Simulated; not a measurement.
# Ta_Mg in MgF2 (P4_2/mnm), charge −1, part 2 of 2

Aim: the structure, spin and electronic states of Ta_Mg in MgF2 (P4_2/mnm) with charge −1. The model is a cell of 72 host atoms with 1 Mg taken out and 1 Ta put in.

Plane-wave PAW DFT, PBEsol; relaxation and single points of a defect supercell at fixed charge in a uniform background.

So far: Starting point; Relaxing the atoms, PBEsol.

### 2. Relaxing the atoms, PBEsol (continued)

Level of this step: plane-wave PAW DFT, PBEsol; relaxation of all atoms of a defect supercell at fixed charge in a uniform background; PAW set soft_1.

The steps of the relaxation:

| step | energy less that of the first step (eV) | largest force component (eV/Å) |
| --- | --- | --- |
| 1 | 0.0000 | 3.6938 |
| 2 | -1.4863 | 1.7213 |
| 3 | -2.2256 | 0.3298 |
| 4 | -2.3383 | 0.1636 |
| 5 | -2.3535 | 0.1014 |
| 6 | -2.3610 | 0.0687 |
| 7 | -2.3635 | 0.0117 |
| 8 | -2.3635 | 0.0117 |

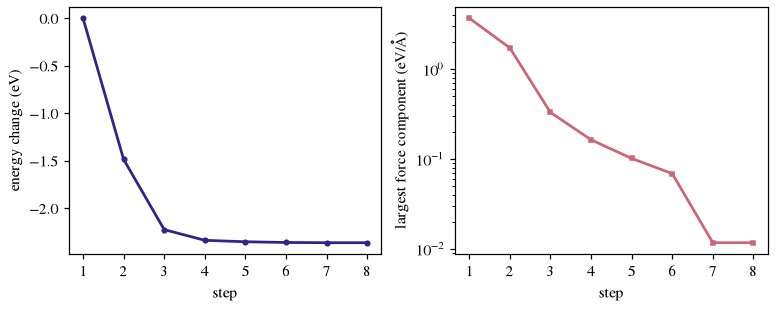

Energy and largest force along the relaxation.

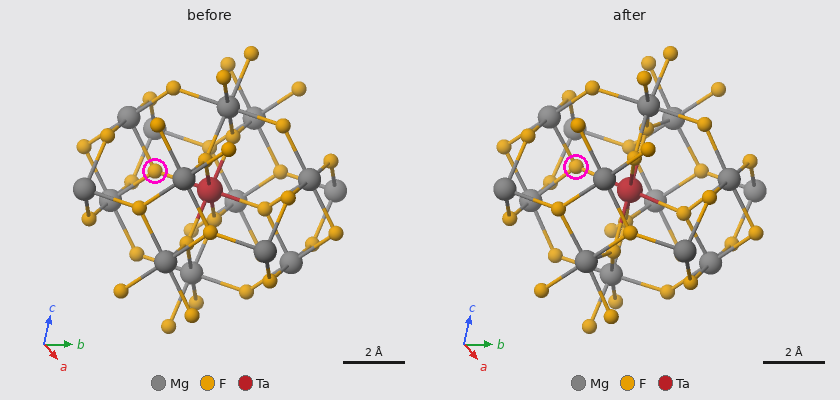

Before and after: the atoms that start within 5 Å of the centre. F15, which moves most, is ringed if it is among them.

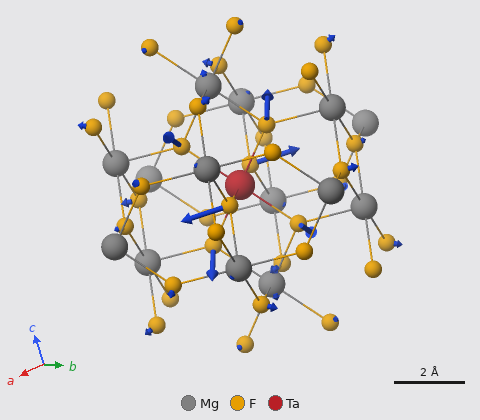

Displacements in the relaxation from the typed sites near the centre, exaggerated, the mean shift taken out; the longest in the cell stands for 0.41 Å.

The atoms that moved most (Å, from the sites as typed, ahead of the random displacement, the mean shift of all atoms taken out):

| atom | dx | dy | dz | length |
| --- | --- | --- | --- | --- |
| F15 | -0.358 | 0.192 | -0.003 | 0.406 |
| F71 | 0.352 | -0.187 | 0.003 | 0.399 |
| F54 | 0.228 | 0.190 | 0.197 | 0.356 |
| F28 | -0.223 | -0.188 | -0.194 | 0.351 |
| F48 | 0.220 | 0.182 | -0.196 | 0.346 |
| F34 | -0.216 | -0.179 | 0.194 | 0.341 |
| F53 | 0.076 | -0.072 | 0.000 | 0.105 |
| F33 | -0.072 | 0.069 | 0.000 | 0.100 |

The largest force component ends at 0.0117 eV/Å, within the tolerance of 0.02 eV/Å. The energy fell by 2.36 eV, counted from the randomly displaced start.

Neighbours of Ta68 at the end:

| atom | distance (Å) |
| --- | --- |
| F15 | 2.142 |
| F71 | 2.143 |
| F48 | 2.189 |
| F34 | 2.190 |
| F54 | 2.190 |
| F28 | 2.191 |
| Mg56 | 3.127 |
| Mg62 | 3.128 |

### 3. Single point

Defect states can disperse in a cell of this size, so the energy is taken again at a 2×2×2 shifted mesh, on the relaxed structure. This run also reports how far each state near the gap is spread, and the spin density at the nuclei.

The sampling is now a 2×2×2 shifted mesh.

qm1_M2.point/input.yaml

```yaml
crystal:
  checkpoint: "../qm1_M2.relax.run"
  host: checkpoint
total_charge: -1
basis:
  ecutwfc: 420
  xc_grid: 2
hamiltonian:
  xc: pbesol
  pseudopotentials: { kind: paw, paw: { folder: soft_1 }, xc_functional: pbe }
kpoints:
  mp_grid: { grid: [2, 2, 2], shift: [0.5, 0.5, 0.5] }
magnetization:
  spin_polarized: true
  initial_magnetization: 2
  spin_locking: { lock_magnetization: hard }
scf:
  occupations: { method: fermi_dirac, width: 0.01 }
  max_iter: 60
output:
  forces: true
  eigenvalues: true
  charged_corrections:
    epsilon: [2.03, 2.03, 2.06]
    static_epsilon: [5.73, 5.73, 4.84]
    defect_position: [0.5, 0.5, 0.666667]
  eigenstates: { localisation: true }
  populations: true
  efg: {}
checkpoint:
  read: "../qm1_M2.relax.run"
  write: "../qm1_M2.point.run"
  compress: false
  write_wavefunctions: false
  write_every: 100000
```

Started as:

```bash
> dft run input.yaml --threads 4 --pin off --max-ram 15073MiB --backend cpu --events-out ev --progress --plain --runs-dir out
```

Numbers of over 12 decimals in the logs are rounded to 6 here.

Log:

```text
[...]
crystal.checkpoint: the structure is that of <dir>, a `relax` run, at its step 8: its result, under pbesol at a charge of -1 e; 72 atoms read, 0 with a starting moment; crystal.structure_sha256 for this input is
Ta: output.efg is read without spin–orbit coupling, which moves field gradients at and beside such atoms by some per cent and up to a factor of two; PAW files take it under magnetization.noncollinear and magnetization.spin_orbit
[...]
Crystal: 72 atoms, lattice volume = 791.292 Å³
Basis set: ecut = 420 eV, 15483 PW (Γ), exchange–correlation on 128×128×128 points (8 copies of the dense FFT grid, shifted against one another)
Bands: 363, of which v1, the nominal top of the filled ones, is band 290 counted from 1 (289 counted from 0)
Symmetry: 1 space group operations
[...]
k-points: 4 of 8 (time reversal used)
[...]
Starting moments: Σ|m| = 2 μB on 72 of 72 sites; this step starts from the density that it was given
[...]
SCF iter   7: F=-92309.030977 eV  HF=-92309.030977 eV  |F-HF|=8.44e-10  |Δ(HF+E_count)|=   9.52e-9  Δρ=3.65e-7 (↑3.65e-7 ↓3.63e-7)  dr2=2.16e-9  dr2_m=1.47e-10  M=2.000 μB ∫|m|=2.601 μB  ethr=2.59e-12  ⟨swp⟩=3.0  Hψ=6824  notcnv=0
SCF 1 converged in 7 iterations: F = -92309.030977 eV  dr2 = 2.16e-9
[...]
SCF converged after 7 iterations
Stability checked in part: among states of this total moment the steps that led to this state did not find it unstable. No probe was made; neither looks for a lower state of another moment (fixed_total_moment; see scf.lower_state_search)
Magnetization: 2.0000 μB (291.0000 up, 289.0000 down)
Absolute magnetization: 2.6077 μB (∫|ρ↑−ρ↓|, with the PAW one-centre terms)
[...]
Per-site moments (μB) at R_I (Å): [(-0.000781964, 0.814211), (-0.000700391, 0.816093), (-6.669247150177631e-5, 0.814576), [... 69 left out ...]
Free energy (F): -92309.030977 eV
[...]
Internal energy: -92309.030977 eV  (E = F + TS)
E sigma→0 (E₀):  -92309.030977 eV
Fermi energy:    9.754428 (↑ 9.550392, ↓ 9.874209) eV
[...]
--- Forces (eV/Å), atoms counted from 1 ---
  atom   1  Mg     0.00487504     0.00897522     0.00472670
  atom   2  Mg    -0.00346788     0.00116799    -0.00245135
  [... 12 atoms left out ...]
  atom  15  F     -0.00752218     0.00405025     0.00544210
  [... 12 atoms left out ...]
  atom  28  F     -0.00300915     0.01102073     0.01640939
  [... 5 atoms left out ...]
  atom  34  F     -0.00775615     0.00291946    -0.00456867
  [... 13 atoms left out ...]
  atom  48  F      0.00761876    -0.00110631     0.00710733
  [... 2 atoms left out ...]
  atom  51  F     -0.00079690    -0.00775642    -0.00051717
  [... 2 atoms left out ...]
  atom  54  F      0.00195314    -0.00679260    -0.01901133
  [... 1 atom left out ...]
  atom  56  Mg    -0.00772828     0.00873392     0.00346743
  [... 5 atoms left out ...]
  atom  62  Mg     0.00282149    -0.00371144    -0.00264599
  [... 5 atoms left out ...]
  atom  68  Ta    -0.00491706     0.00192835    -0.00264214
  [... 2 atoms left out ...]
  atom  71  F      0.00872303    -0.00193987    -0.00471769
  [... 1 atom left out ...]
  max |Σ_I F_I| component: 5.80e-7 eV/Å
--- PAW observables at the nuclei: V_zz in 10²¹ V/m², potentials from the cell's mean, atoms counted from 1 ---
  [... 28 lines on atoms farther from the defect left out ...]
  atom  15  F  V_zz =    -5.355844   η = 0.8793   by run symmetry: allowed
            electrostatic potential = -735.870922 V   contact ρ = 3115.658882 e/Å³   contact ρ_s (e/Å³): all electrons -0.235180, valence -0.194122
  [... 24 lines on atoms farther from the defect left out ...]
  atom  28  F  V_zz =    -5.960487   η = 0.6144   by run symmetry: allowed
[...]
atom  34  F  V_zz =    -5.980006   η = 0.6145   by run symmetry: allowed
[...]
atom  48  F  V_zz =    -5.972555   η = 0.6080   by run symmetry: allowed
[...]
atom  51  F  V_zz =    -5.164724   η = 0.3659   by run symmetry: allowed
[...]
atom  54  F  V_zz =    -5.954488   η = 0.6097   by run symmetry: allowed
[...]
atom  56  Mg V_zz =    +0.675892   η = 0.2894   by run symmetry: allowed
[...]
atom  62  Mg V_zz =    +0.676581   η = 0.2924   by run symmetry: allowed
[...]
atom  68  Ta V_zz =    +8.563714   η = 0.4603   by run symmetry: allowed
[...]
atom  71  F  V_zz =    -5.379385   η = 0.8736   by run symmetry: allowed
[...]
F Makov-Payne    = n/a  (the rows are of the electrons' constant alone; dft place-levels tells what screens the charge)
[...]
--- Band table (eV; the first three rows and the last of 8) ---
[...]
[... further k-points left out ...]
--- Löwdin populations: 72 sites ---
  site symbol       q [e]    m [muB]
     0     Mg      8.3565    -0.0068
     1     Mg      8.3526    -0.0054
  [... 12 atoms left out ...]
    14      F      7.6439     0.0166
  [... 12 atoms left out ...]
    27      F      7.6564     0.0142
  [... 5 atoms left out ...]
    33      F      7.6561     0.0146
  [... 13 atoms left out ...]
    47      F      7.6558     0.0147
  [... 2 atoms left out ...]
    50      F      7.7778    -0.0009
  [... 2 atoms left out ...]
    53      F      7.6560     0.0143
  [... 1 atom left out ...]
    55     Mg      8.3760    -0.0113
  [... 5 atoms left out ...]
    61     Mg      8.3760    -0.0113
  [... 5 atoms left out ...]
    67     Ta     12.4617     2.1881
  [... 2 atoms left out ...]
    70      F      7.6445     0.0164
  [... 1 atom left out ...]
  spilling = 0.004316 (of n_electrons = 580.000000)
```

Wall time 3.4 min (4 threads of Intel Xeon Platinum 8259CL at 2.50GHz (Skylake/Cascade Lake), shared host); peak memory 5.5 GiB; 12 min of CPU time.

The column dr2 measures how far the density is from self-consistency, as an energy; F and HF (Harris–Foulkes) agree once it is small.

Under PBEsol at a 2×2×2 shifted mesh the largest force component on this structure is 0.02 eV/Å.

From eigenstates.tsv, first k-point; energies on the run's zero. The participation number counts the atoms that a state is spread over, of 72; bands count from 0.

| spin | band | energy (eV) | occupation | participation | largest share on | share |
| --- | --- | --- | --- | --- | --- | --- |
| down | 283 | 2.100 | 1.00 | 32.3 | F39 | 0.07 |
| down | 284 | 2.136 | 1.00 | 25.3 | F12 | 0.09 |
| down | 285 | 2.167 | 1.00 | 28.1 | F18 | 0.07 |
| down | 286 | 2.183 | 1.00 | 23.1 | F39 | 0.10 |
| down | 287 | 2.349 | 1.00 | 43.7 | F39 | 0.04 |
| down | 288 | 9.473 | 1.00 | 11.9 | Ta68 | 0.26 |
| down | 289 | 10.299 | 0.00 | 13.5 | Ta68 | 0.26 |
| down | 290 | 10.747 | 0.00 | 2.6 | Ta68 | 0.60 |
| down | 291 | 10.809 | 0.00 | 2.4 | Ta68 | 0.63 |
| down | 292 | 11.020 | 0.00 | 51.8 | F33 | 0.04 |
| down | 293 | 11.220 | 0.00 | 57.3 | F65 | 0.03 |
| up | 285 | 2.163 | 1.00 | 28.2 | F18 | 0.07 |
| up | 286 | 2.180 | 1.00 | 23.2 | F39 | 0.10 |
| up | 287 | 2.347 | 1.00 | 43.3 | F39 | 0.04 |
| up | 288 | 8.810 | 1.00 | 3.3 | Ta68 | 0.54 |
| up | 289 | 9.052 | 1.00 | 2.3 | Ta68 | 0.65 |
| up | 290 | 9.069 | 1.00 | 2.1 | Ta68 | 0.67 |
| up | 291 | 10.039 | 0.00 | 31.1 | Ta68 | 0.15 |
| up | 292 | 10.967 | 0.00 | 48.9 | Ta68 | 0.05 |
| up | 293 | 11.101 | 0.00 | 37.0 | Ta68 | 0.12 |
| up | 294 | 11.232 | 0.00 | 60.8 | Ta68 | 0.03 |
| up | 295 | 11.732 | 0.00 | 11.0 | Ta68 | 0.28 |

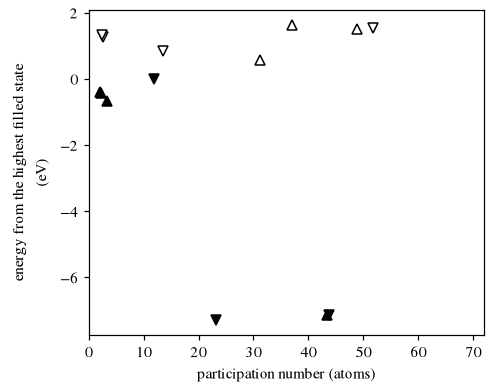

States next to the filling edge at the first k-point: energy against spread. Filled marks are occupied, open marks empty; triangles up and down are the spins.

Under PBEsol at the first k-point of a 2×2×2 shifted mesh, the highest filled state is spin down, spread over 12 of 72 atoms, and the lowest empty one, 0.57 eV above it, is spin up, spread over 31 of 72 atoms.

Löwdin populations of the atoms near the centre, and their excess over far atoms of the same element, which can also hold differences between inequivalent host sites (the log counts sites from 0):

| atom | distance from the centre (Å) | electrons | excess |
| --- | --- | --- | --- |
| Ta68 | 0.00 | 12.462 | - |
| F71 | 2.14 | 7.644 | -0.135 |
| F15 | 2.14 | 7.644 | -0.135 |
| F48 | 2.19 | 7.656 | -0.123 |
| F28 | 2.19 | 7.656 | -0.123 |
| F34 | 2.19 | 7.656 | -0.123 |
| F54 | 2.19 | 7.656 | -0.123 |
| Mg62 | 3.12 | 8.376 | 0.020 |

The largest moments in the atoms' spheres: Ta68 0.95, F15 0.02, F71 0.02, F48 0.02, F34 0.02, F54 0.02 μB.

Isotropic hyperfine couplings from the contact spin densities (Fermi contact term with core polarisation, no dipolar part), the largest:

| atom | isotope | distance from the centre (Å) | contact spin density (e/Å³) | A (MHz) |
| --- | --- | --- | --- | --- |
| Ta68 | 181Ta | 0.00 | -4.84 | -194.5 |
| F53 | 19F | 3.62 | -0.313 | -97.6 |
| F33 | 19F | 3.62 | -0.308 | -96.0 |
| F16 | 19F | 4.12 | -0.252 | -78.4 |
| F10 | 19F | 4.12 | -0.249 | -77.6 |
| F66 | 19F | 4.12 | -0.249 | -77.6 |
| F72 | 19F | 4.13 | -0.246 | -76.8 |
| F15 | 19F | 2.14 | -0.235 | -73.3 |
| F71 | 19F | 2.14 | -0.232 | -72.3 |
| F54 | 19F | 2.19 | -0.230 | -71.8 |

From the caveats of place-levels on the PBEsol run of this state at a 2×2×2 shifted mesh, each cut to its opening words:

- charge −1 (2 μB): a band-filling correction moves a carrier to the host's band edge, which changes its energy by -0.014 eV
- charge −1 (2 μB): its displacements don't fall off away from the defect: farther atoms stand 0.015 Å off the host's places

### 4. Summary of results

| Item | Value |
| --- | --- |
| charge | −1 |
| total moment | 2.00 μB, locked in the input |
| energy gained in the first finished relaxation of this state as set up | 2.36 eV, from the randomly displaced start |
| largest displacement from the ideal sites | 0.41 Å |
| neighbours of Ta68 | F 2.14, F 2.14, F 2.19, F 2.19, F 2.19, F 2.19 Å |
| move of Ta68 off its site | 0.00 Å |
| highest filled state at the first k-point | spin down, spread over 12 of 72 atoms |
| lowest empty state at the first k-point | 0.57 eV above it, spin up, spread over 31 of 72 atoms |

What this shows: At charge −1 the cell relaxes by 2.36 eV from its start (a figure that depends in part on that start) in its first finished relaxation; after the last one (PBEsol) atoms stand up to 0.41 Å from the ideal sites; at the first k-point the highest filled state is spread over 12 of 72 atoms and the lowest empty one lies 0.57 eV above it. place-levels (PBEsol) holds charge −1 at 2 μB (lowest) and 0 μB (0.32 eV over the lowest), and puts (0/−1) at 7.23 eV (with band filling) above the valence top, with a gap of 6.89 eV. The energy fell by 2.364 eV from the randomly displaced start; against the sites as typed, F15 ends farthest off, by 0.41 Å, once the mean shift is taken out. Against a neutral run at the same places, place-levels reads the difference in charge as narrow (0.76 Å where it is widest against the cell, wide from 1.59 Å); the carrier so read can be that of either run. Under PBEsol at a 2×2×2 shifted mesh, the place-levels run that reads this state adds a band-filling term of -0.01 eV, which it does where it finds carriers beyond a band edge of the host. Keep in mind: PBEsol makes the gap too small and tends to spread out bound carriers; spin–orbit coupling, which can matter with heavy atoms, is left out.

[Logs are printed without paths, hosts, clocks, repeated set-up lines and the standing remarks that a program may print on its own settings, such as how far it seeks lower states.]

[Hosts, paths, dates, database ids (printed as entryN), source tags and the programs' standing remarks are cut or masked in the printed files.]

[A defect's name tells the site on which it was built; relaxed atoms can leave that site.]

[For some hosts the program warned that the k-mesh of the response run may be too coarse for force constants and the static dielectric constant; such warnings are not shown here.]
